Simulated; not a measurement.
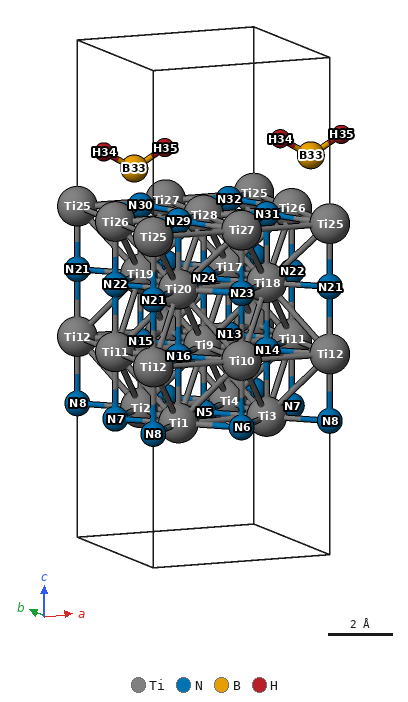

The input geometry (ball-and-stick view of the cell of the calculation, with the vacuum cut short, seen slightly off an axis; atoms are numbered from 1 in the order of the input). An atom can appear more than once, as a periodic image.

## Geometry relaxation, with input and output: Ti$_{16}$BH$_{2}$N$_{16}$ (part 1 of 3)

The run: geometry relaxation of Ti$_{16}$BH$_{2}$N$_{16}$ (slab, 35 atoms in the cell). Method and program: DFT PBE, scalar-relativistic, plane waves, PAW, no spin polarisation.

The structure derives from an entry of the Crystallography Open Database. The input holds or restrains some coordinates. Forces given for the steps count only the free coordinates. It belongs to a series of runs on one base structure; here: BH2 put at a hollow N-N site. Figures and captions count atoms from 1; the log counts them from 0 in places.

**Log**
```
Engine: dft, x86_64-unknown-linux-gnu
Pseudopotentials: kind: paw
Pseudopotential: Ti, paw, valence charge 12, recommended cutoff 420 eV (normal), Ti.paw
Pseudopotential: N, paw, valence charge 5, recommended cutoff 420 eV (normal), N.paw
Pseudopotential: B, paw, valence charge 3, recommended cutoff 420 eV (normal), B.paw
Pseudopotential: H, paw, valence charge 1, recommended cutoff 420 eV (normal), H.paw
Functional definition: PBE
  parameter kappa = 0.804
  parameter beta = 0.06672455060314922
  exchange = pbe_x(kappa = kappa, mu = beta*pi^2/3)
  correlation = pbe_c(beta = beta)
Crystal: 35 atoms, lattice volume = 936.606 Å³
Basis set: ecut = 420 eV, 18243 PW (Γ), exchange–correlation on 90×90×360 points (8 copies of the dense FFT grid, shifted against one another)
Bands: 174, of which v1, the nominal top of the filled ones, is band 139 counted from 1 (138 counted from 0)
Symmetry: 2 space group operations
Space group: P2 (ITA 3), of the structure as read, at distance tolerance 9.8e-5 Å
k-points: 13 of 25
Non-local potential: Ti, projectors of the file, l = 0: 3, l = 1: 2, l = 2: 3, l = 3: 1
Non-local potential: N, projectors of the file, l = 0: 2, l = 1: 2, l = 2: 1
Non-local potential: B, projectors of the file, l = 0: 2, l = 1: 2, l = 2: 1
Non-local potential: H, projectors of the file, l = 0: 2, l = 1: 1
PAW form: soft (Blöchl's): semilocal exchange-correlation on the pseudo side does not see the compensation charge
PAW one-centre angular grid: Ti, 590 points (default); XC on 64 Gauss nodes
PAW one-centre angular grid: N, 110 points (default); XC on 64 Gauss nodes
PAW one-centre angular grid: B, 110 points (default); XC on 64 Gauss nodes
PAW one-centre angular grid: H, 110 points (default); XC on 64 Gauss nodes
Initial density: superposition of atomic densities (neutral atoms: chi_scale 0, normalization atom), corrected by the library's trained network
Initial wavefunctions: pseudopotential atomic-orbital guess
Functional: x = pbe(κ = 0.804, μ = 0.2195149727645171), c = pbe(β = 0.06672455060314922)
SCF iter   1: F=—  HF=-46372.592778 eV  |F-HF|=—  |Δ(HF+E_count)|=         —  Δρ=8.32e-3  dr2=5.11e0  ethr=1.77e-3  p=-0.265 e·Å  D=-5.12e-2 V/Å  ΔV_dip=1.33 eV  dr2_dipole=1.02e0  V_vac-E_F(+/−)=4.24/2.91 eV  ⟨swp⟩=7.3  Hψ=10595  notcnv=0
efield: sawtooth ramp at fractional position 0.9765 (placed from the atoms, in the widest stretch of the axis that holds none; the zero of the levels goes with the place), width 0.0400; the density the first Hamiltonian is built on has a dipole p = -0.265 e·Å; the dipole correction subtracts the counter field D = -5.12e-2 V/Å, which shifts the + side's vacuum level by +1.33 eV against the − side's; the planar-averaged density in the ramp window peaks in size at 1.0e-5 e/Å³
preconditioner: auto → LDOS  [metal: Δε(μ)=0.003 eV  Ē_g=7.931 eV  σ=0.100 eV  W_gap=0.02  n_scr=166 (ndim 8)  ℏωp=14.8 eV  f_vac=0.600  D(μ)=17.94/eV (n_scr^D=102)  β→1.0]
SCF iter   2: F=—  HF=-46372.361547 eV  |F-HF|=—  |Δ(HF+E_count)|=   2.31e-1  Δρ=4.12e-3  dr2=6.53e-1  ethr=1.77e-3  p=-0.480 e·Å  D=-9.27e-2 V/Å  ΔV_dip=2.41 eV  dr2_dipole=1.68e-1  V_vac-E_F(+/−)=4.96/2.55 eV  ⟨swp⟩=2.0  Hψ=2840  notcnv=0  defer=223
SCF iter   3: F=—  HF=-46372.337436 eV  |F-HF|=—  |Δ(HF+E_count)|=   2.41e-2  Δρ=1.06e-3  dr2=3.17e-2  ethr=2.36e-4  p=-0.454 e·Å  D=-8.77e-2 V/Å  ΔV_dip=2.28 eV  dr2_dipole=9.80e-4  V_vac-E_F(+/−)=4.83/2.55 eV  ⟨swp⟩=2.0  Hψ=2393  notcnv=0  defer=290
SCF iter   4: F=—  HF=-46372.336690 eV  |F-HF|=—  |Δ(HF+E_count)|=   7.46e-4  Δρ=4.88e-4  dr2=5.47e-3  ethr=1.15e-5  p=-0.477 e·Å  D=-9.21e-2 V/Å  ΔV_dip=2.39 eV  dr2_dipole=1.31e-4  V_vac-E_F(+/−)=4.87/2.48 eV  ⟨swp⟩=2.5  Hψ=3244  notcnv=0  defer=279
SCF iter   5: F=—  HF=-46372.336705 eV  |F-HF|=—  |Δ(HF+E_count)|=   1.46e-5  Δρ=1.89e-4  dr2=1.11e-3  ethr=1.97e-6  p=-0.486 e·Å  D=-9.40e-2 V/Å  ΔV_dip=2.44 eV  dr2_dipole=8.81e-5  V_vac-E_F(+/−)=4.88/2.44 eV  ⟨swp⟩=2.1  Hψ=2849  notcnv=0  defer=270
SCF iter   6: F=—  HF=-46372.336695 eV  |F-HF|=—  |Δ(HF+E_count)|=   9.62e-6  Δρ=6.17e-5  dr2=9.05e-5  ethr=4.01e-7  p=-0.490 e·Å  D=-9.47e-2 V/Å  ΔV_dip=2.46 eV  dr2_dipole=1.75e-6  V_vac-E_F(+/−)=4.88/2.42 eV  ⟨swp⟩=2.0  Hψ=2768  notcnv=0  defer=279
SCF iter   7: F=-46372.336689 eV  HF=-46372.336711 eV  |F-HF|=2.17e-5  |Δ(HF+E_count)|=   1.55e-5  Δρ=3.39e-5  dr2=2.00e-5  ethr=8.12e-9  p=-0.493 e·Å  D=-9.52e-2 V/Å  ΔV_dip=2.47 eV  dr2_dipole=5.83e-6  V_vac-E_F(+/−)=4.88/2.41 eV  ⟨swp⟩=30.2  Hψ=28293  notcnv=0
SCF 1 converged in 7 iterations: F = -46372.336689 eV  dr2 = 2.00e-5
  greatest PAW one-centre occupation: 0.999 electrons in one spin orbital (limit 2), on the Ti atom at site 25 (counted from 0), in its partial waves of l = 0
relax step   1: F+E_penalty+E_count = -46372.33668903 eV  Δ(F+E_penalty+E_count) = +0.000e0 eV  max|allowed force component| = 1.155e0 eV/Å  Δτ_max = 0.0000 Å  (7 SCF iters, dr2 threshold 2.25e-5 eV, accepted)
Initial density: handed on by an earlier stage of this run
Initial wavefunctions: those handed on with the density
iter 1 solved again at ethr=2.41e-4 eV; its pass at ethr=3.10e-3 eV (dr2=6.66e-1 eV) is discarded
SCF iter   1: F=—  HF=-46372.587767 eV  |F-HF|=—  |Δ(HF+E_count)|=         —  Δρ=3.79e-3  dr2=5.95e-1  ethr=2.41e-4  p=-0.493 e·Å  D=-9.52e-2 V/Å  ΔV_dip=2.47 eV  dr2_dipole=2.15e-1  V_vac-E_F(+/−)=4.85/2.38 eV  ⟨swp⟩=2.0  Hψ=6644  notcnv=0  defer=311
efield: sawtooth ramp at fractional position 0.9765 (handed on by an earlier solve), width 0.0400; the density the first Hamiltonian is built on has a dipole p = -0.493 e·Å; the dipole correction subtracts the counter field D = -9.52e-2 V/Å, which shifts the + side's vacuum level by +2.47 eV against the − side's; the planar-averaged density in the ramp window peaks in size at 7.1e-6 e/Å³
preconditioner: auto → LDOS  [metal: Δε(μ)=0.001 eV  Ē_g=7.930 eV  σ=0.100 eV  W_gap=0.01  n_scr=166 (ndim 8)  ℏωp=14.8 eV  f_vac=0.596  D(μ)=19.26/eV (n_scr^D=110)  β→1.0]
SCF iter   2: F=—  HF=-46372.572283 eV  |F-HF|=—  |Δ(HF+E_count)|=   1.55e-2  Δρ=2.23e-3  dr2=7.97e-2  ethr=2.15e-4  p=-0.481 e·Å  D=-9.29e-2 V/Å  ΔV_dip=2.41 eV  dr2_dipole=4.43e-4  V_vac-E_F(+/−)=4.82/2.40 eV  ⟨swp⟩=2.0  Hψ=2878  notcnv=0  defer=311
SCF iter   3: F=—  HF=-46372.562983 eV  |F-HF|=—  |Δ(HF+E_count)|=   9.30e-3  Δρ=9.79e-4  dr2=1.21e-2  ethr=2.88e-5  p=-0.481 e·Å  D=-9.30e-2 V/Å  ΔV_dip=2.41 eV  dr2_dipole=9.97e-4  V_vac-E_F(+/−)=4.82/2.41 eV  ⟨swp⟩=2.9  Hψ=3725  notcnv=0  defer=312
SCF iter   4: F=—  HF=-46372.561112 eV  |F-HF|=—  |Δ(HF+E_count)|=   1.87e-3  Δρ=1.77e-4  dr2=1.05e-3  ethr=4.36e-6  p=-0.480 e·Å  D=-9.27e-2 V/Å  ΔV_dip=2.41 eV  dr2_dipole=3.02e-4  V_vac-E_F(+/−)=4.82/2.41 eV  ⟨swp⟩=2.5  Hψ=3131  notcnv=0  defer=313
SCF iter   5: F=-46372.561108 eV  HF=-46372.561154 eV  |F-HF|=4.59e-5  |Δ(HF+E_count)|=   4.22e-5  Δρ=7.23e-5  dr2=8.15e-5  ethr=3.01e-8  p=-0.479 e·Å  D=-9.25e-2 V/Å  ΔV_dip=2.40 eV  dr2_dipole=3.62e-6  V_vac-E_F(+/−)=4.82/2.42 eV  ⟨swp⟩=27.4  Hψ=27311  notcnv=0
SCF 2 converged in 5 iterations: F = -46372.561108 eV  dr2 = 8.15e-5
[... from here on the iterations of each SCF are left out, up to the last one ...]
relax step   2: F+E_penalty+E_count = -46372.56110831 eV  Δ(F+E_penalty+E_count) = -2.244e-1 eV  max|allowed force component| = 6.192e-1 eV/Å  Δτ_max = 0.0731 Å  (5 SCF iters, dr2 threshold 8.34e-5 eV, accepted)
efield: sawtooth ramp at fractional position 0.9765 (handed on by an earlier solve), width 0.0400; the density the first Hamiltonian is built on has a dipole p = -0.479 e·Å; the dipole correction subtracts the counter field D = -9.25e-2 V/Å, which shifts the + side's vacuum level by +2.40 eV against the − side's; the planar-averaged density in the ramp window peaks in size at 6.2e-6 e/Å³
preconditioner: auto → LDOS  [metal: Δε(μ)=0.005 eV  Ē_g=7.927 eV  σ=0.100 eV  W_gap=0.03  n_scr=166 (ndim 8)  ℏωp=14.8 eV  f_vac=0.595  D(μ)=18.03/eV (n_scr^D=102)  β→1.0]
SCF 3 converged in 6 iterations: F = -46372.683878 eV  dr2 = 1.84e-5
relax step   3: F+E_penalty+E_count = -46372.68387789 eV  Δ(F+E_penalty+E_count) = -1.228e-1 eV  max|allowed force component| = 1.795e-1 eV/Å  Δτ_max = 0.0655 Å  (6 SCF iters, dr2 threshold 2.40e-5 eV, accepted)
efield: sawtooth ramp at fractional position 0.9765 (handed on by an earlier solve), width 0.0400; the density the first Hamiltonian is built on has a dipole p = -0.478 e·Å; the dipole correction subtracts the counter field D = -9.24e-2 V/Å, which shifts the + side's vacuum level by +2.40 eV against the − side's; the planar-averaged density in the ramp window peaks in size at 5.2e-6 e/Å³
preconditioner: auto → LDOS  [metal: Δε(μ)=0.008 eV  Ē_g=7.922 eV  σ=0.100 eV  W_gap=0.05  n_scr=166 (ndim 8)  ℏωp=14.8 eV  f_vac=0.595  D(μ)=18.39/eV (n_scr^D=102)  β→1.0]
SCF 4 converged in 7 iterations: F = -46372.704704 eV  dr2 = 7.28e-7
relax step   4: F+E_penalty+E_count = -46372.70470380 eV  Δ(F+E_penalty+E_count) = -2.083e-2 eV  max|allowed force component| = 1.394e-1 eV/Å  Δτ_max = 0.0307 Å  (7 SCF iters, dr2 threshold 2.71e-6 eV, accepted)
efield: sawtooth ramp at fractional position 0.9765 (handed on by an earlier solve), width 0.0400; the density the first Hamiltonian is built on has a dipole p = -0.487 e·Å; the dipole correction subtracts the counter field D = -9.40e-2 V/Å, which shifts the + side's vacuum level by +2.44 eV against the − side's; the planar-averaged density in the ramp window peaks in size at 4.9e-6 e/Å³
preconditioner: auto → LDOS  [metal: Δε(μ)=0.037 eV  Ē_g=7.922 eV  σ=0.100 eV  W_gap=0.20  n_scr=166 (ndim 8)  ℏωp=14.8 eV  f_vac=0.596  D(μ)=18.37/eV (n_scr^D=102)  β→1.0]
SCF 5 converged in 7 iterations: F = -46372.703018 eV  dr2 = 5.66e-7
  greatest PAW one-centre occupation: 0.999 electrons in one spin orbital (limit 2), on the Ti atom at site 27 (counted from 0), in its partial waves of l = 0
relax step   5: F+E_penalty+E_count = -46372.70301758 eV  Δ(F+E_penalty+E_count) = +1.686e-3 eV  max|allowed force component| = 2.608e-1 eV/Å  Δτ_max = 0.0307 Å  (7 SCF iters, dr2 threshold 1.63e-6 eV, rejected (line search))
SCF iter   1: F=—  HF=-46372.709159 eV  |F-HF|=—  |Δ(HF+E_count)|=         —  Δρ=8.63e-4  dr2=2.15e-2  ethr=2.45e-4  p=-0.500 e·Å  D=-9.65e-2 V/Å  ΔV_dip=2.51 eV  dr2_dipole=6.45e-3  V_vac-E_F(+/−)=4.95/2.44 eV  ⟨swp⟩=2.0  Hψ=3378  notcnv=0  defer=3
efield: sawtooth ramp at fractional position 0.9765 (handed on by an earlier solve), width 0.0400; the density the first Hamiltonian is built on has a dipole p = -0.500 e·Å; the dipole correction subtracts the counter field D = -9.65e-2 V/Å, which shifts the + side's vacuum level by +2.51 eV against the − side's; the planar-averaged density in the ramp window peaks in size at 5.0e-6 e/Å³
preconditioner: auto → LDOS  [metal: Δε(μ)=0.002 eV  Ē_g=7.917 eV  σ=0.100 eV  W_gap=0.01  n_scr=166 (ndim 8)  ℏωp=14.8 eV  f_vac=0.595  D(μ)=19.18/eV (n_scr^D=110)  β→1.0]
SCF iter   2: F=—  HF=-46372.707812 eV  |F-HF|=—  |Δ(HF+E_count)|=   1.35e-3  Δρ=3.39e-4  dr2=1.24e-3  ethr=7.76e-6  p=-0.493 e·Å  D=-9.53e-2 V/Å  ΔV_dip=2.47 eV  dr2_dipole=1.56e-8  V_vac-E_F(+/−)=4.92/2.44 eV  ⟨swp⟩=2.0  Hψ=3363  notcnv=0  defer=3
SCF iter   3: F=—  HF=-46372.707740 eV  |F-HF|=—  |Δ(HF+E_count)|=   7.19e-5  Δρ=1.66e-4  dr2=4.20e-4  ethr=4.47e-7  p=-0.493 e·Å  D=-9.52e-2 V/Å  ΔV_dip=2.47 eV  dr2_dipole=6.97e-5  V_vac-E_F(+/−)=4.92/2.44 eV  ⟨swp⟩=3.0  Hψ=4412  notcnv=0  defer=3
SCF iter   4: F=—  HF=-46372.707688 eV  |F-HF|=—  |Δ(HF+E_count)|=   5.19e-5  Δρ=4.76e-5  dr2=4.26e-5  ethr=1.51e-7  p=-0.492 e·Å  D=-9.51e-2 V/Å  ΔV_dip=2.47 eV  dr2_dipole=1.16e-5  V_vac-E_F(+/−)=4.91/2.44 eV  ⟨swp⟩=2.0  Hψ=2778  notcnv=0  defer=3
SCF iter   5: F=—  HF=-46372.707640 eV  |F-HF|=—  |Δ(HF+E_count)|=   4.75e-5  Δρ=1.27e-5  dr2=2.42e-6  ethr=1.54e-8  p=-0.492 e·Å  D=-9.51e-2 V/Å  ΔV_dip=2.47 eV  dr2_dipole=3.03e-7  V_vac-E_F(+/−)=4.91/2.45 eV  ⟨swp⟩=2.0  Hψ=3528  notcnv=0  defer=3
SCF iter   6: F=—  HF=-46372.707641 eV  |F-HF|=—  |Δ(HF+E_count)|=   4.67e-7  Δρ=5.56e-6  dr2=5.40e-7  ethr=8.75e-10  p=-0.492 e·Å  D=-9.51e-2 V/Å  ΔV_dip=2.47 eV  dr2_dipole=2.43e-8  V_vac-E_F(+/−)=4.91/2.45 eV  ⟨swp⟩=2.2  Hψ=3484  notcnv=0  defer=3
SCF iter   7: F=—  HF=-46372.707641 eV  |F-HF|=—  |Δ(HF+E_count)|=   2.22e-7  Δρ=2.47e-6  dr2=1.23e-7  ethr=1.95e-10  p=-0.492 e·Å  D=-9.50e-2 V/Å  ΔV_dip=2.47 eV  dr2_dipole=5.21e-12  V_vac-E_F(+/−)=4.91/2.45 eV  ⟨swp⟩=2.0  Hψ=2767  notcnv=0  defer=3
SCF iter   8: F=-46372.707641 eV  HF=-46372.707641 eV  |F-HF|=7.41e-9  |Δ(HF+E_count)|=   1.27e-7  Δρ=1.01e-6  dr2=2.25e-8  ethr=3.61e-11  p=-0.492 e·Å  D=-9.50e-2 V/Å  ΔV_dip=2.47 eV  dr2_dipole=2.56e-10  V_vac-E_F(+/−)=4.91/2.45 eV  ⟨swp⟩=19.4  Hψ=19040  notcnv=0
SCF 6 converged in 8 iterations: F = -46372.707641 eV  dr2 = 2.25e-8
relax step   6: F+E_penalty+E_count = -46372.70764118 eV  Δ(F+E_penalty+E_count) = -2.937e-3 eV  max|allowed force component| = 1.490e-2 eV/Å  Δτ_max = 0.0149 Å  (8 SCF iters, accepted)
```

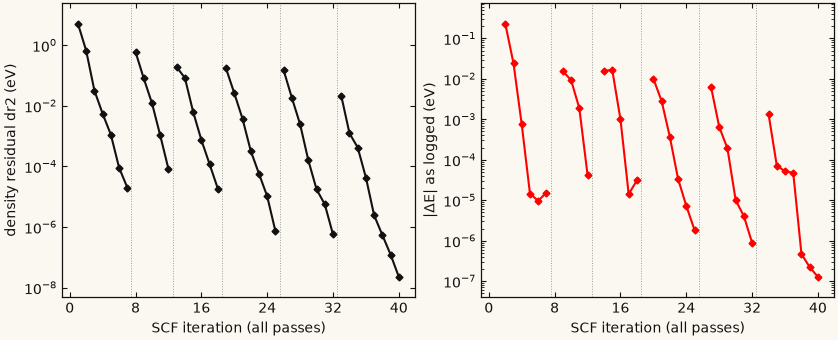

Convergence of the self-consistent field: density residual dr2 and size of the energy change against the SCF iteration. The dotted lines part the SCF passes of the relaxation: geometry steps, rejected trials and re-solves on a re-selected basis. The 6 passes take 5 to 8 iterations each, 40 in all.

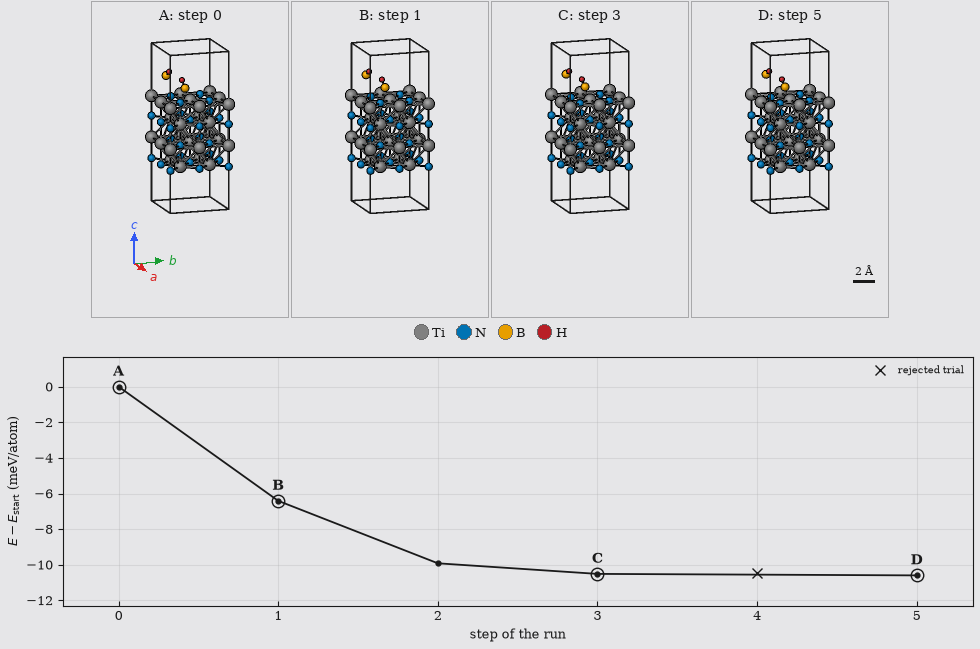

Frames of the restrained relaxation (ball-and-stick view of the cell of the calculation, with the vacuum cut short, seen slightly off an axis) above the curves, on which the letters mark them (the first geometry is step 0 here and step 1 in the log).

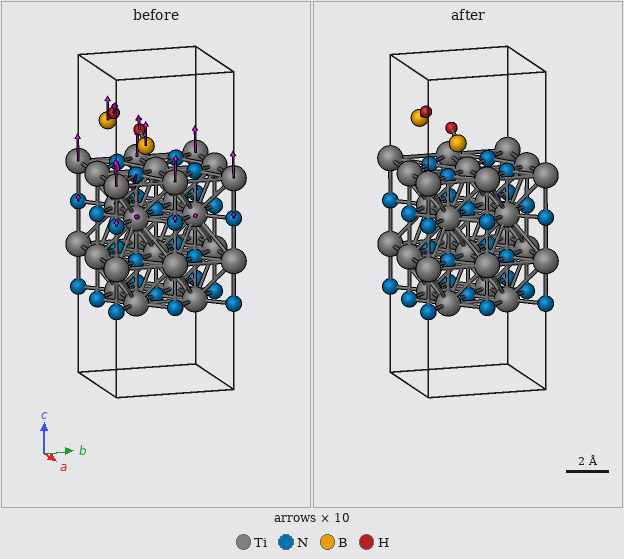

Before (left) and after (right) the restrained relaxation, at one scale (ball-and-stick view of the cell of the calculation, with the vacuum cut short, seen slightly off an axis). The pink arrows give the displacements, magnified 10 times. The largest moves, 0.14 Å, are those of Ti25 and Ti26. By element the largest moves are Ti 0.14 Å, B 0.12 Å, N 0.12 Å, H 0.08 Å. The cell stays as it was. Among the contacts that change: Ti18–N31 2.179 → 2.062 Å, N21–Ti25 1.999 → 2.100 Å, Ti17–Ti25 2.925 → 3.018 Å, Ti18–Ti25 2.925 → 2.992 Å. Among the angles that change: H34–B33–H35 120.0° → 127.6°, Ti25–N29–Ti28 171.0° → 177.7°, Ti25–N30–Ti28 171.0° → 176.1°. After 5 geometry steps the energy has fallen by 10.6 meV per atom. The largest force component goes from 1.2 to 0.015 eV/Å. The line search rejected the trial step at point 4 (counted from 0) and went back. (Atoms are counted from 1 in the order of the input.)

```
WARN: The output density's exchange-correlation potential varies sharply where the density is thin. Do not read a vacuum level from v_tot or v_xc, or from such a field of the output density. On a cell that repeats whose density bears no net charge and no dipole along the vacuum's axis use v_es (v_loc + v_h of the components); under efield.dipole_correction with no amplitude use v_es + v_field, which holds any external_charges[].barrier, or the levels of the report's work_function block, which leave it out; under a non-zero efield.amplitude the vacuum is tilted and has no level; on a cell that repeats and bears such a dipole with no correction it is tilted too, and efield.dipole_correction with no amplitude gives each side of its ramp a level where efield: is served; in a cell that repeats whose density bears a net charge (total_charge, or a fill off its count) it is curved and has none; of a slab under crystal.periodic whose density bears no net charge use v_es, which has a level on each side, short of where the two are joined; of another it falls or rises all the way out and has none; of a slab beside external_charges read slab_vacuum_level instead, which it has where they leave it neutral. The grid or the basis barely resolves most such structure, and the values can differ between equally converged runs; as a rule a tighter scf.convergence.dr2_threshold does not remove it. Where the density itself ripples (under the LDA too) a higher basis.ecutwfc lessens it. The files hold the spikes' plane waves up to the density's cutoff. Files: v_tot_of_output_density and the like, and their columns of v_z.tsv (output.write_potential); v_xc_of_output_density and the like, and their columns of v_comp_z.tsv (output.write_potential_components). Measured: with its Gaussian average of σ = 0.25 Å subtracted twice, the exchange-correlation potential is over 0.1 eV at 185 of the grid points where the equally averaged density (valence and model cores) is under 1e-3 e/Å³, and 0.312 eV at the most among them, at an averaged density of 1.0e-3 e/Å³. The input density's (outcome.potential() and, of a run that writes arrays, v_tot and v_xc) is over 0.1 eV, so measured, at 175 points of its own thin density, 0.313 eV at the most. See output.write_potential in the manual, Limitations
SCF converged after 8 iterations
Free energy (F): -46372.707641 eV
Harris-Foulkes:  -46372.707641 eV  (|F-HF|=7.41e-9)
Internal energy: -46372.612787 eV  (E = F + TS)
E sigma→0 (E₀):  -46372.660214 eV
Entropy (-TS):   -0.094854 eV (-2.710 meV/atom)
Fermi energy:    3.186052 eV
Dipole field:    D = -0.095015 V/Å  (p = -0.491798 e·Å, saw-weighted, corrected)
Work function:   Φ+ = 4.9136 eV   Φ− = 2.4465 eV
Levels:          The Fermi level and band energies are counted from a zero that moves with the ramp; work functions are not
```

Run time: the PBE relaxation behind this (35 atoms in its input) took 7.7 min (wall time) on 8 threads (processor not recorded). The command was `dft run input.yaml --threads 8 --pin off --max-ram 22528MiB --backend cpu --events-out ev --progress --plain --runs-dir out`. The program was a development build.
